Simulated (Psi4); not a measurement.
# r2SCAN/def2-TZVPP run of CHFO (formyl fluoride)

What is the vertical ionisation energy of CHFO (formyl fluoride) at r2SCAN/def2-TZVPP? 

Program for the calculation: Psi4 1.11.

1 further run of the same task is left out (set aside as unsound or not needed).

**The experiment to reproduce.**

NIST CCCBDB quotes, for the gas: dipole moment 2.02 D.

The results are compared with them further down.

**1. The system as given**

The species is CHFO (4 atoms), meant as a singlet with charge 0. As SMILES, `O=CF`. The shape is that of a PBE0-D4/def2-TZVP optimisation.

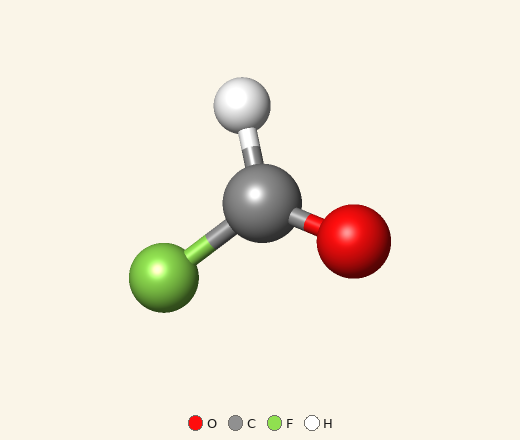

The structure, seen from a chosen angle (oxygen red, carbon grey, fluorine green, hydrogen white).

**2. Energy and forces at r2SCAN/def2-TZVPP**

Input file job.dat:

```
memory 2200 mb

molecule m {
  0 1
  O
  C 1 1.173986
  F 2 1.335797 1 122.88018
  H 2 1.097018 1 127.78898 3 179.99978
  symmetry c1
  no_reorient
  no_com
}

set globals {
  basis def2-TZVPP
  puream true
  e_convergence 1e-09
  d_convergence 1e-08
  scf_type pk
  dft_radial_points 99
  dft_spherical_points 590
}

energy_value, wavefunction = gradient("r2scan", return_wfn=True)
oeprop(wavefunction, "LOWDIN_CHARGES", "QUADRUPOLE", "WIBERG_LOWDIN_INDICES", title="R2SCAN")
```

Launch:

```bash
$ psi4 -n 1 job.dat job.out
```

job.out, cut to the lines that bear on the results:

```text
[...]
  Running in c1 symmetry.
[...]
  Nuclear repulsion =   67.665483232900357
[...]
  Multiplicity = 1
[...]
  Nalpha       = 12
  Nbeta        = 12
[...]
    Number of basis functions: 107
[...]
   @RKS iter   1:  -213.62754103640137   -2.27988e-01   5.86000e-03 ADIIS/DIIS
[...]
   @RKS iter  11:  -213.76548889495345   -1.36424e-12   2.25122e-09 DIIS
[...]
    Orbital Energies [Eh]
    ---------------------
    Doubly Occupied:
       1A    -24.531661     2A    -18.989628     3A    -10.210183
       4A     -1.228954     5A     -1.059888     6A     -0.634321
       7A     -0.538349     8A     -0.477757     9A     -0.469420
      10A     -0.384355    11A     -0.368336    12A     -0.299386
[...]
  @RKS Final Energy:  -213.76548889495345
   => Energetics <=
    Nuclear Repulsion Energy =             67.6654832329003568
    One-Electron Energy =                -428.4548084076684518
    Two-Electron Energy =                 171.7640232195930707
    DFT Exchange-Correlation Energy =     -24.7401869397784004
    Empirical Dispersion Energy =           0.0000000000000000
    VV10 Nonlocal Energy =                  0.0000000000000000
    Total Energy =                       -213.7654888949534495
[...]
  -Total Gradient:
     Atom            X                  Y                   Z
    ------   -----------------  -----------------  -----------------
       1        0.000000152178     0.000138664412     0.008807285669
       2       -0.000000408591    -0.007392563660    -0.003731067786
       3        0.000000111252     0.007211241393    -0.004941634197
       4        0.000000144518     0.000153729093    -0.000409242465
[...]
 Multipole Moments:
 ------------------------------------------------------------------------------------
     Multipole            Electronic (a.u.)      Nuclear  (a.u.)        Total (a.u.)
 ------------------------------------------------------------------------------------
 L = 1.  Multiply by 2.5417464519 to convert [e a0] to [Debye]
 Dipole X            :         -0.0000024            0.0000031            0.0000007
 Dipole Y            :         -1.4044064            1.8705401            0.4661337
 Dipole Z            :          0.7111736           -0.0596724            0.6515012
 Magnitude           :                                                    0.8010833
 L = 2.  Multiply by 1.3450342976 to convert [e a0^2] to [Debye ang]
 Quadrupole XX       :        -11.3018270            0.0000000          -11.3018270
 Quadrupole XY       :         -0.0000136            0.0000151            0.0000016
[...]
```

Wall time 23 s (1 thread of Intel Xeon 6975P-C (Granite Rapids), shared host); peak memory 0.96 GiB.

**3. The doublet cation: a single-point energy at U-r2SCAN/def2-TZVPP**

Input file input.json:

```json
{
  "schema_name": "qcschema_input",
  "schema_version": 1,
  "molecule": {
    "schema_name": "qcschema_molecule",
    "schema_version": 2,
    "symbols": ["O", "C", "F", "H"],
    "geometry": [-1.68060903, 0.3801751, 1.5642019, -0.08768329, 0.12759431, 0.04085588, 1.10586773, -2.06322188, -0.34359, 0.6624246, 1.55547137, -1.26148667],
    "molecular_charge": 1,
    "molecular_multiplicity": 2,
    "fix_symmetry": "c1"
  },
  "driver": "energy",
  "model": {
    "method": "r2scan",
    "basis": "def2-TZVPP"
  },
  "keywords": {
    "reference": "uks",
    "puream": true,
    "e_convergence": 1e-09,
    "d_convergence": 1e-08,
    "scf_type": "pk",
    "dft_radial_points": 99,
    "dft_spherical_points": 590,
    "maxiter": 100
  }
}
```

Launch:

```bash
$ psi4 --qcschema input.json -n 1 --memory 2200MB
```

stdout, cut to the lines that bear on the results:

```text
[...]
  Running in c1 symmetry.
[...]
  Nuclear repulsion =   67.665503844173571
[...]
  Multiplicity = 2
[...]
  Nalpha       = 12
  Nbeta        = 11
[...]
    Number of basis functions: 107
[...]
   @UKS iter   1:  -213.27790180156711    1.21652e-01   2.62203e-03 DIIS/ADIIS
[...]
   @UKS iter  14:  -213.31041054637430   -5.11591e-13   5.47542e-09 DIIS
[...]
   @S^2 Observed:                7.576840765E-01
[...]
    Orbital Energies [Eh]
    ---------------------
    Alpha Occupied:
       1A    -24.870809     2A    -19.457102     3A    -10.570201
       4A     -1.563323     5A     -1.484934     6A     -0.970682
       7A     -0.898933     8A     -0.856287     9A     -0.820139
      10A     -0.739252    11A     -0.723710    12A     -0.703274
    Alpha Virtual:
      13A     -0.408429    14A     -0.208950    15A     -0.154334
      16A     -0.117792    17A     -0.022394    18A     -0.017980
      19A      0.050577    20A      0.130734    21A      0.173591
      22A      0.225525    23A      0.227350    24A      0.253172
      25A      0.276476    26A      0.355526    27A      0.389997
[...]
  @UKS Final Energy:  -213.31041054637430
   => Energetics <=
    Nuclear Repulsion Energy =             67.6655038441735712
    One-Electron Energy =                -419.7990593445697414
    Two-Electron Energy =                 163.1770932094813134
    DFT Exchange-Correlation Energy =     -24.3539482554594819
    Empirical Dispersion Energy =           0.0000000000000000
    VV10 Nonlocal Energy =                  0.0000000000000000
    Total Energy =                       -213.3104105463742997
[...]
 Multipole Moments:
 ------------------------------------------------------------------------------------
     Multipole            Electronic (a.u.)      Nuclear  (a.u.)        Total (a.u.)
 ------------------------------------------------------------------------------------
 L = 1.  Multiply by 2.5417464519 to convert [e a0] to [Debye]
 Dipole X            :          0.2339677           -0.2277781            0.0061896
 Dipole Y            :         -0.7804765            1.8022228            1.0217463
 Dipole Z            :          0.0573929           -0.4500990           -0.3927061
 Magnitude           :                                                    1.0946332
[...]
```

The result, in JSON:

```text
{
 "driver": "energy",
 "model": {
  "method": "r2scan",
  "basis": "def2-TZVPP"
 },
 "success": true,
 "return_result": -213.3104105463743,
 "properties": {
  "calcinfo_nbasis": 107,
  "calcinfo_nmo": 107,
  "calcinfo_nalpha": 12,
  "calcinfo_nbeta": 11,
  "calcinfo_natom": 4,
  "nuclear_repulsion_energy": 67.66550384417357,
  "return_energy": -213.3104105463743,
  "scf_one_electron_energy": -419.79905934456974,
  "scf_two_electron_energy": 163.1770932094813,
  "scf_xc_energy": -24.353948255459482,
  "scf_dipole_moment": [0.006189609491447978, 1.0217463146634078, -0.3927060895147007],
  "scf_total_energy": -213.3104105463743,
  "scf_iterations": 14
 }
}
```

It took 35 s on 1 thread of Intel Xeon 6975P-C (Granite Rapids), shared host; peak memory 0.98 GiB.

**4. Summary of results**

At r2SCAN/def2-TZVPP:

```
                                          quantity          value
                        singlet CHFO: total energy  -213.76549 Eh
                       singlet CHFO: dipole moment         2.04 D
                         singlet CHFO: HOMO energy       -8.15 eV
                         singlet CHFO: LUMO energy       -1.83 eV
                       singlet CHFO: HOMO–LUMO gap        6.32 eV
            singlet CHFO: largest force on an atom     0.453 eV/Å
                      doublet cation: total energy  -213.31041 Eh
doublet cation: HOMO energy (highest over α and β)      -19.01 eV
 doublet cation: LUMO energy (lowest over α and β)      -16.41 eV
                              doublet cation: ⟨S²⟩          0.758
vertical ionisation energy (to the doublet cation)      12.383 eV
```

What this shows: The vertical ionisation energy comes to 12.38 eV (286 kcal/mol). The largest force (singlet CHFO) is 0.45 eV/Å: the shape isn't a stationary point for this species at this level. The negative HOMO energy of the first species, 8.15 eV, lies 4.24 eV below that difference. At r2SCAN/def2-TZVPP: The measured dipole moment is 2.02 D (NIST CCCBDB); the computed value is 0.02 D (0.8 %) too high.
